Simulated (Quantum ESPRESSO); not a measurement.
## Bi2Pt: which magnetic order is lowest

Does Bi2Pt prefer parallel or opposed moments, or none?

Main program and level: Quantum ESPRESSO 7.5; PBE; plane waves with GBRV 1.5 PBE potentials, no spin-orbit coupling.

## (1) Set-up

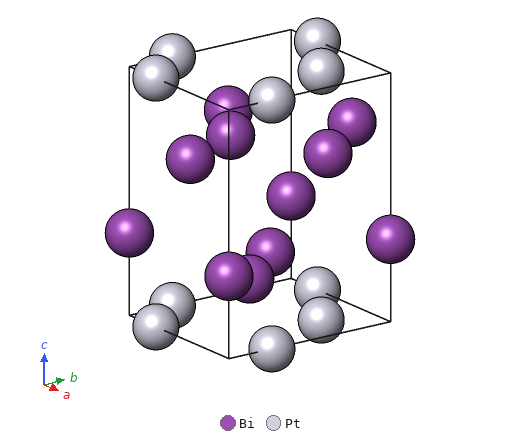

The cell as given, slightly off an axis (bismuth purple, platinum light grey). Some periodic images of atoms are drawn too.

The cell comes from Materials Project 2023-11-01, a database of computed structures, and need not be the stable phase.

## (2) Run 1, typed as ferro +++

The signs are those of the starting moments on the seeded atoms, the atoms that are given a moment.

The input, pw.in:

```
&CONTROL
  calculation = 'scf'
  prefix = 'pwscf'
  outdir = './tmp'
  pseudo_dir = './pseudo'
  disk_io = 'nowf'
/
&SYSTEM
  ibrav = 0
  celldm(1) = 8
  nat = 9
  ntyp = 2
  ecutwfc = 40
  ecutrho = 280
  nbnd = 86
  occupations = 'smearing'
  smearing = 'fd'
  degauss = 0.00367493
  nspin = 2
  starting_magnetization(1) = 0
  starting_magnetization(2) = 0.0375
/
&ELECTRONS
  conv_thr = 1.8d-08
  electron_maxstep = 150
  mixing_beta = 0.3
/
ATOMIC_SPECIES
Bi    208.9804 bi_pbe_v1.uspp.F.UPF
Pt    195.0840 pt_pbe_v1.4.uspp.F.UPF
CELL_PARAMETERS alat
   1.5637418955324    0.0000000000000    0.0000000000000
  -0.7818709477662    1.3542402064889    0.0000000000000
   0.0000000000000    0.0000000000000    1.4993175228505
ATOMIC_POSITIONS crystal
Bi      0.0000000000    0.0000000000    0.3311953400
Bi      0.6666666700    0.3333333300    0.2128037100
Bi      0.3333333300    0.6666666700    0.2128037100
Bi      0.6125475400    0.0000000000    0.7339280400
Bi      0.0000000000    0.6125475400    0.7339280400
Bi      0.3874524600    0.3874524600    0.7339280400
Pt      0.2657079800    0.0000000000    0.9999040400
Pt      0.0000000000    0.2657079800    0.9999040400
Pt      0.7342920200    0.7342920200    0.9999040400
K_POINTS automatic
6 6 6 0 0 0
```

The run is started by

```console
$ OMP_NUM_THREADS=1 mpirun -n 4 pw.x -nk 4 -in pw.in > pw.out
```

The log of the run:

```text
Program PWSCF v.7.5 starts

     Message from routine setup:
     using ibrav=0 with symmetry is DISCOURAGED, use correct ibrav instead

     K-points division:     npool     =       4
     Subspace diagonalization in iterative solution of the eigenvalue problem:

     G-vector sticks info
     --------------------
     sticks:   dense  smooth     PW     G-vecs:    dense   smooth      PW
     Sum        3037    1735    499               128427    55507    8431

     Using Slab Decomposition

     bravais-lattice index     =            0
     lattice parameter (alat)  =       8.0000  a.u.
     unit-cell volume          =    1625.6399 (a.u.)^3
     number of atoms/cell      =            9
     number of atomic types    =            2
     number of electrons       =       138.00
     number of Kohn-Sham states=           86
     kinetic-energy cutoff     =      40.0000  Ry
     charge density cutoff     =     280.0000  Ry
     scf convergence threshold =      1.8E-08
     mixing beta               =       0.3000
     number of iterations used =            8  plain     mixing
     Exchange-correlation=  SLA  PW   PBX  PBC
                           (   1   4   3   4   0   0   0)

     celldm(1)=   8.000000  celldm(2)=   0.000000  celldm(3)=   0.000000
     celldm(4)=   0.000000  celldm(5)=   0.000000  celldm(6)=   0.000000

     crystal axes: (cart. coord. in units of alat)
               a(1) = (   1.563742   0.000000   0.000000 )
               a(2) = (  -0.781871   1.354240   0.000000 )
               a(3) = (   0.000000   0.000000   1.499318 )

     reciprocal axes: (cart. coord. in units 2 pi/alat)
               b(1) = (  0.639492  0.369211 -0.000000 )
               b(2) = (  0.000000  0.738421  0.000000 )
               b(3) = (  0.000000 -0.000000  0.666970 )

     PseudoPot. # 1 for Bi read from file:
     bi_pbe_v1.uspp.F.UPF
     Pseudo is Ultrasoft + core correction, Zval = 15.0
     Generated by new atomic code, or converted to UPF format
     Using radial grid of  899 points,  6 beta functions with:
                l(1) =   0
                l(2) =   0
                l(3) =   1
                l(4) =   1
                l(5) =   2
                l(6) =   2
     Q(r) pseudized with  6 coefficients,  rinner =    1.000   1.000   1.000
                                                       1.000   1.000

     PseudoPot. # 2 for Pt read from file:
     pt_pbe_v1.4.uspp.F.UPF
     Pseudo is Ultrasoft + core correction, Zval = 16.0
     Generated by new atomic code, or converted to UPF format
     Using radial grid of  985 points,  6 beta functions with:
                l(1) =   0
                l(2) =   0
                l(3) =   1
                l(4) =   1
                l(5) =   2
                l(6) =   2
     Q(r) pseudized with  8 coefficients,  rinner =    1.300   1.300   1.300
                                                       1.300   1.300

     atomic species   valence    mass     pseudopotential
     Bi               15.00   208.98040     Bi( 1.00)
     Pt               16.00   195.08400     Pt( 1.00)

     Starting magnetic structure
     atomic species   magnetization
     Bi              0.000
     Pt              0.037

      6 Sym. Ops. (no inversion) found

   Cartesian axes

     site n.     atom                  positions (alat units)
         1        Bi     tau(   1) = (   0.0000000   0.0000000   0.4965670  )
         2        Bi     tau(   2) = (   0.7818710   0.4514134   0.3190603  )
         3        Bi     tau(   3) = (  -0.0000000   0.9028268   0.3190603  )
         4        Bi     tau(   4) = (   0.9578663   0.0000000   1.1003912  )
         5        Bi     tau(   5) = (  -0.4789331   0.8295365   1.1003912  )
         6        Bi     tau(   6) = (   0.3029378   0.5247037   1.1003912  )
         7        Pt     tau(   7) = (   0.4154987   0.0000000   1.4991736  )
         8        Pt     tau(   8) = (  -0.2077494   0.3598324   1.4991736  )
         9        Pt     tau(   9) = (   0.5741216   0.9944078   1.4991736  )

     number of k points=    34  Fermi-Dirac smearing, width (Ry)=  0.0037
                       cart. coord. in units 2pi/alat
        k(    1) = (   0.0000000   0.0000000   0.0000000), wk =   0.0046296
        k(    2) = (   0.0000000   0.0000000   0.1111617), wk =   0.0092593
        k(    3) = (   0.0000000   0.0000000   0.2223234), wk =   0.0092593
        k(    4) = (   0.0000000   0.0000000  -0.3334851), wk =   0.0046296
        k(    5) = (   0.0000000   0.1230702   0.0000000), wk =   0.0277778
        [... 29 further k-points ...]

     Dense  grid:   128427 G-vectors     FFT dimensions: (  72,  72,  64)

     Smooth grid:    55507 G-vectors     FFT dimensions: (  54,  54,  50)

     Check: negative core charge=   -0.000002
     Generating pointlists ...
     new r_m :   0.2671 (alat units)  2.1370 (a.u.) for type    1
     new r_m :   0.2671 (alat units)  2.1370 (a.u.) for type    2

     Initial potential from superposition of free atoms

     starting charge     130.4997, renormalised to     138.0000

     negative rho (up, down):  4.348E-01 4.127E-01
     Starting wfcs are   90 randomized atomic wfcs

     Self-consistent Calculation

     iteration #  1     ecut=    40.00 Ry     beta= 0.30
     Davidson diagonalization with overlap
     ethr =  1.00E-02,  avg # of iterations =  6.0

     negative rho (up, down):  4.085E-01 3.921E-01

     total energy              =   -1734.31039650 Ry
     estimated scf accuracy    <      31.88662793 Ry

     total magnetization       =     0.73 Bohr mag/cell
     absolute magnetization    =     0.96 Bohr mag/cell

     iteration #  2     ecut=    40.00 Ry     beta= 0.30
     Davidson diagonalization with overlap
     ethr =  1.00E-02,  avg # of iterations =  2.8

     negative rho (up, down):  4.054E-01 3.918E-01

     total energy              =   -1743.12508981 Ry
     estimated scf accuracy    <      14.78494078 Ry

     total magnetization       =     0.17 Bohr mag/cell
     absolute magnetization    =     0.17 Bohr mag/cell

     iteration #  3     ecut=    40.00 Ry     beta= 0.30
     Davidson diagonalization with overlap
     ethr =  1.00E-02,  avg # of iterations =  2.0

     negative rho (up, down):  3.974E-01 3.893E-01

     total energy              =   -1743.35013151 Ry
     estimated scf accuracy    <       1.77679715 Ry

     total magnetization       =     0.10 Bohr mag/cell
     absolute magnetization    =     0.18 Bohr mag/cell

     [... further iterations left out ...]

     iteration # 11     ecut=    40.00 Ry     beta= 0.30
     Davidson diagonalization with overlap
     ethr =  7.93E-08,  avg # of iterations =  2.0

     negative rho (up, down):  3.901E-01 3.901E-01

     total energy              =   -1743.86262234 Ry
     estimated scf accuracy    <       0.00001552 Ry

     total magnetization       =    -0.00 Bohr mag/cell
     absolute magnetization    =     0.01 Bohr mag/cell

     iteration # 12     ecut=    40.00 Ry     beta= 0.30
     Davidson diagonalization with overlap
     ethr =  1.12E-08,  avg # of iterations =  1.4

     negative rho (up, down):  3.901E-01 3.901E-01

     total energy              =   -1743.86262428 Ry
     estimated scf accuracy    <       0.00000029 Ry

     total magnetization       =    -0.00 Bohr mag/cell
     absolute magnetization    =     0.00 Bohr mag/cell

     iteration # 13     ecut=    40.00 Ry     beta= 0.30
     Davidson diagonalization with overlap
     ethr =  2.07E-10,  avg # of iterations =  4.1

     negative rho (up, down):  3.901E-01 3.901E-01

     total energy              =   -1743.86262454 Ry
     estimated scf accuracy    <       0.00000020 Ry

     total magnetization       =    -0.00 Bohr mag/cell
     absolute magnetization    =     0.00 Bohr mag/cell

     iteration # 14     ecut=    40.00 Ry     beta= 0.30
     Davidson diagonalization with overlap
     ethr =  1.43E-10,  avg # of iterations =  1.9

     negative rho (up, down):  3.901E-01 3.901E-01

     Magnetic moment per site  (integrated on atomic sphere of radius R)
     atom   1 (R=0.267)  charge= 11.9836  magn= -0.0000
     atom   2 (R=0.267)  charge= 11.9480  magn= -0.0000
     atom   3 (R=0.267)  charge= 11.9480  magn= -0.0000
     atom   4 (R=0.267)  charge= 11.9534  magn= -0.0000
     atom   5 (R=0.267)  charge= 11.9534  magn= -0.0000
     atom   6 (R=0.267)  charge= 11.9534  magn= -0.0000
     atom   7 (R=0.267)  charge= 13.9965  magn=  0.0001
     atom   8 (R=0.267)  charge= 13.9965  magn=  0.0001
     atom   9 (R=0.267)  charge= 13.9965  magn=  0.0001

     End of self-consistent calculation

     [... lines left out ...]
     the Fermi energy is    13.2089 ev

!    total energy              =   -1743.86262463 Ry
     estimated scf accuracy    <          3.9E-09 Ry
     smearing contrib. (-TS)   =      -0.00229852 Ry
     internal energy E=F+TS    =   -1743.86032612 Ry

     The total energy is F=E-TS. E is the sum of the following terms:
     one-electron contribution =    -541.48443660 Ry
     hartree contribution      =     363.07847570 Ry
     xc contribution           =    -558.78991017 Ry
     ewald contribution        =   -1006.66445504 Ry

     total magnetization       =    -0.00 Bohr mag/cell
     absolute magnetization    =     0.00 Bohr mag/cell

     convergence has been achieved in  14 iterations

=------------------------------------------------------------------------------=
   JOB DONE.
=------------------------------------------------------------------------------=
```

Run time: 3.9 min. Hardware: 4 MPI ranks of Intel Xeon Platinum 8488C (Sapphire Rapids), shared host; peak memory 1.6 GiB; 15 min of CPU time.

Spin moment in the atom's sphere by atom:

```
atom  spin moment in the atom's sphere (μB)
 Bi1                                 0.0000
 Bi2                                 0.0000
 Bi3                                 0.0000
 Bi4                                 0.0000
 Bi5                                 0.0000
 Bi6                                 0.0000
 Pt7                                 0.0001
 Pt8                                 0.0001
 Pt9                                 0.0001
```

This step gave:

```
smearing term TS       : 0.03127 eV
magnetization          : 0 μB
absolute magnetization : 0 μB
final state            : non-magnetic
```

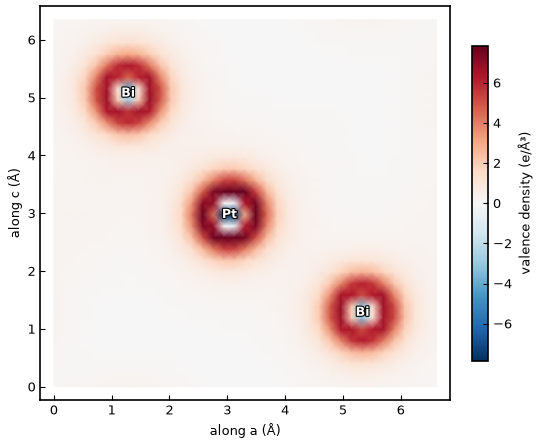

Valence density in the ac plane at fractional y = 0.000, with atoms of Bi and Pt within 0.2 Å of it. It is the smooth field of the valence electrons, not physical close to the nuclei. The map starts off the cell's origin, so that atoms lie inside it.

## (3) Run 2 (ferri ++−)

pw.in: that of step 2 with these lines changed.

```diff
@@ -11,6 +11,6 @@
   nat = 9
-  ntyp = 2
+  ntyp = 3
   ecutwfc = 40
   ecutrho = 280
-  nbnd = 86
+  nbnd = 85
   occupations = 'smearing'
@@ -21,2 +21,3 @@
   starting_magnetization(2) = 0.0375
+  starting_magnetization(3) = -0.0375
 /
@@ -29,3 +30,4 @@
 Bi    208.9804 bi_pbe_v1.uspp.F.UPF
-Pt    195.0840 pt_pbe_v1.4.uspp.F.UPF
+Pt1   195.0840 pt_pbe_v1.4.uspp.F.UPF
+Pt2   195.0840 pt_pbe_v1.4.uspp.F.UPF
 CELL_PARAMETERS alat
@@ -41,5 +43,5 @@
 Bi      0.3874524600    0.3874524600    0.7339280400
-Pt      0.2657079800    0.0000000000    0.9999040400
-Pt      0.0000000000    0.2657079800    0.9999040400
-Pt      0.7342920200    0.7342920200    0.9999040400
+Pt1     0.2657079800    0.0000000000    0.9999040400
+Pt1     0.0000000000    0.2657079800    0.9999040400
+Pt2     0.7342920200    0.7342920200    0.9999040400
 K_POINTS automatic
```

The log of the run:

```text
[banner, memory and clock lines left out]
Program PWSCF v.7.5 starts

     Message from routine setup:
     using ibrav=0 with symmetry is DISCOURAGED, use correct ibrav instead

     bravais-lattice index     =            0
     lattice parameter (alat)  =       8.0000  a.u.
     unit-cell volume          =    1625.6399 (a.u.)^3
     number of atoms/cell      =            9
     number of atomic types    =            3
     number of electrons       =       138.00
     number of Kohn-Sham states=           85
     kinetic-energy cutoff     =      40.0000  Ry
     charge density cutoff     =     280.0000  Ry
     scf convergence threshold =      1.8E-08
     mixing beta               =       0.3000
     number of iterations used =            8  plain     mixing
     Exchange-correlation=  SLA  PW   PBX  PBC
                           (   1   4   3   4   0   0   0)

     celldm(1)=   8.000000  celldm(2)=   0.000000  celldm(3)=   0.000000
     celldm(4)=   0.000000  celldm(5)=   0.000000  celldm(6)=   0.000000

     crystal axes: (cart. coord. in units of alat)
               a(1) = (   1.563742   0.000000   0.000000 )
               a(2) = (  -0.781871   1.354240   0.000000 )
               a(3) = (   0.000000   0.000000   1.499318 )

     reciprocal axes: (cart. coord. in units 2 pi/alat)
               b(1) = (  0.639492  0.369211 -0.000000 )
               b(2) = (  0.000000  0.738421  0.000000 )
               b(3) = (  0.000000 -0.000000  0.666970 )

     PseudoPot. # 1 for Bi read from file:
     bi_pbe_v1.uspp.F.UPF
     Pseudo is Ultrasoft + core correction, Zval = 15.0

     PseudoPot. # 2 for Pt read from file:
     pt_pbe_v1.4.uspp.F.UPF
     Pseudo is Ultrasoft + core correction, Zval = 16.0

     PseudoPot. # 3 for Pt read from file:
     pt_pbe_v1.4.uspp.F.UPF
     Pseudo is Ultrasoft + core correction, Zval = 16.0

     atomic species   valence    mass     pseudopotential
     Bi               15.00   208.98040     Bi( 1.00)
     Pt1              16.00   195.08400     Pt( 1.00)
     Pt2              16.00   195.08400     Pt( 1.00)

     Starting magnetic structure
     atomic species   magnetization
     Bi              0.000
     Pt1             0.037
     Pt2            -0.037

      2 Sym. Ops. (no inversion) found

   Cartesian axes

     site n.     atom                  positions (alat units)
         1        Bi     tau(   1) = (   0.0000000   0.0000000   0.4965670  )
         2        Bi     tau(   2) = (   0.7818710   0.4514134   0.3190603  )
         3        Bi     tau(   3) = (  -0.0000000   0.9028268   0.3190603  )
         4        Bi     tau(   4) = (   0.9578663   0.0000000   1.1003912  )
         5        Bi     tau(   5) = (  -0.4789331   0.8295365   1.1003912  )
         6        Bi     tau(   6) = (   0.3029378   0.5247037   1.1003912  )
         7        Pt1    tau(   7) = (   0.4154987   0.0000000   1.4991736  )
         8        Pt1    tau(   8) = (  -0.2077494   0.3598324   1.4991736  )
         9        Pt2    tau(   9) = (   0.5741216   0.9944078   1.4991736  )

     number of k points=    68  Fermi-Dirac smearing, width (Ry)=  0.0037
                       cart. coord. in units 2pi/alat
        k(    1) = (   0.0000000   0.0000000   0.0000000), wk =   0.0046296
        k(    2) = (   0.0000000   0.0000000   0.1111617), wk =   0.0092593
        k(    3) = (   0.0000000   0.0000000   0.2223234), wk =   0.0092593
        k(    4) = (   0.0000000   0.0000000  -0.3334851), wk =   0.0046296
        k(    5) = (   0.0000000   0.1230702   0.0000000), wk =   0.0185185
        [... 63 further k-points ...]

     Dense  grid:   128427 G-vectors     FFT dimensions: (  72,  72,  64)

     Smooth grid:    55507 G-vectors     FFT dimensions: (  54,  54,  50)

     Check: negative core charge=   -0.000002
     Generating pointlists ...
     new r_m :   0.2671 (alat units)  2.1370 (a.u.) for type    1
     new r_m :   0.2671 (alat units)  2.1370 (a.u.) for type    2
     new r_m :   0.2671 (alat units)  2.1370 (a.u.) for type    3

     Initial potential from superposition of free atoms

     starting charge     130.4997, renormalised to     138.0000

     negative rho (up, down):  4.274E-01 4.201E-01
     Starting wfcs are   90 randomized atomic wfcs

     Self-consistent Calculation

     iteration #  1     ecut=    40.00 Ry     beta= 0.30
     Davidson diagonalization with overlap
     ethr =  1.00E-02,  avg # of iterations =  5.9

     negative rho (up, down):  4.030E-01 3.976E-01

     total energy              =   -1734.40200836 Ry
     estimated scf accuracy    <      31.68663587 Ry

     total magnetization       =     0.22 Bohr mag/cell
     absolute magnetization    =     0.88 Bohr mag/cell

     iteration #  2     ecut=    40.00 Ry     beta= 0.30
     Davidson diagonalization with overlap
     ethr =  1.00E-02,  avg # of iterations =  2.9

     negative rho (up, down):  4.009E-01 3.963E-01

     total energy              =   -1743.14359765 Ry
     estimated scf accuracy    <      14.55236819 Ry

     total magnetization       =     0.06 Bohr mag/cell
     absolute magnetization    =     0.13 Bohr mag/cell

     [... further iterations left out ...]

     iteration # 14     ecut=    40.00 Ry     beta= 0.30
     Davidson diagonalization with overlap
     ethr =  1.86E-10,  avg # of iterations =  2.1

     negative rho (up, down):  3.901E-01 3.901E-01

     total energy              =   -1743.86262456 Ry
     estimated scf accuracy    <       0.00000021 Ry

     total magnetization       =    -0.00 Bohr mag/cell
     absolute magnetization    =     0.00 Bohr mag/cell

     iteration # 15     ecut=    40.00 Ry     beta= 0.30
     Davidson diagonalization with overlap
     ethr =  1.50E-10,  avg # of iterations =  2.0

     negative rho (up, down):  3.901E-01 3.901E-01

     Magnetic moment per site  (integrated on atomic sphere of radius R)
     atom   1 (R=0.267)  charge= 11.9836  magn= -0.0000
     atom   2 (R=0.267)  charge= 11.9480  magn= -0.0000
     atom   3 (R=0.267)  charge= 11.9480  magn= -0.0000
     atom   4 (R=0.267)  charge= 11.9534  magn= -0.0000
     atom   5 (R=0.267)  charge= 11.9534  magn= -0.0000
     atom   6 (R=0.267)  charge= 11.9534  magn= -0.0000
     atom   7 (R=0.267)  charge= 13.9965  magn=  0.0001
     atom   8 (R=0.267)  charge= 13.9965  magn=  0.0001
     atom   9 (R=0.267)  charge= 13.9965  magn= -0.0000

     End of self-consistent calculation

     Number of k-points >= 100: set verbosity='high' to print the bands.

     the Fermi energy is    13.2089 ev

!    total energy              =   -1743.86262463 Ry
     estimated scf accuracy    <          5.8E-09 Ry
     smearing contrib. (-TS)   =      -0.00229851 Ry
     internal energy E=F+TS    =   -1743.86032612 Ry

     The total energy is F=E-TS. E is the sum of the following terms:
     one-electron contribution =    -541.48394256 Ry
     hartree contribution      =     363.07793666 Ry
     xc contribution           =    -558.78986518 Ry
     ewald contribution        =   -1006.66445504 Ry

     total magnetization       =    -0.00 Bohr mag/cell
     absolute magnetization    =     0.00 Bohr mag/cell

     convergence has been achieved in  15 iterations
```

Run time: 7.8 min. Hardware: 4 MPI ranks; peak memory 2.2 GiB; 31 min of CPU time.

Spin moment in the atom's sphere by atom:

```
atom  spin moment in the atom's sphere (μB)
 Bi1                                 0.0000
 Bi2                                 0.0000
 Bi3                                 0.0000
 Bi4                                 0.0000
 Bi5                                 0.0000
 Bi6                                 0.0000
 Pt7                                 0.0001
 Pt8                                 0.0001
 Pt9                                 0.0000
```

Numbers from this step:

| Item | Value |
| --- | --- |
| smearing term TS | 0.03127 eV |
| magnetization | 0 μB |
| absolute magnetization | 0 μB |
| final state | non-magnetic |

(Part 1 of 2 ends here.)

[Logs and program files are shortened in this print: banners, set-up blocks, solver, clock and traceback lines can be left out without a mark of their own.]

[Logs are printed without paths, hosts, clocks, repeated set-up lines and the standing remarks that a program may print on its own settings, such as how far it seeks lower states.]

[Hosts, paths, dates, database ids (printed as entryN), source tags and the programs' standing remarks are cut or masked in the printed files.]

[Where a cell is said to come from a database of computed structures, the database is the Materials Project.]
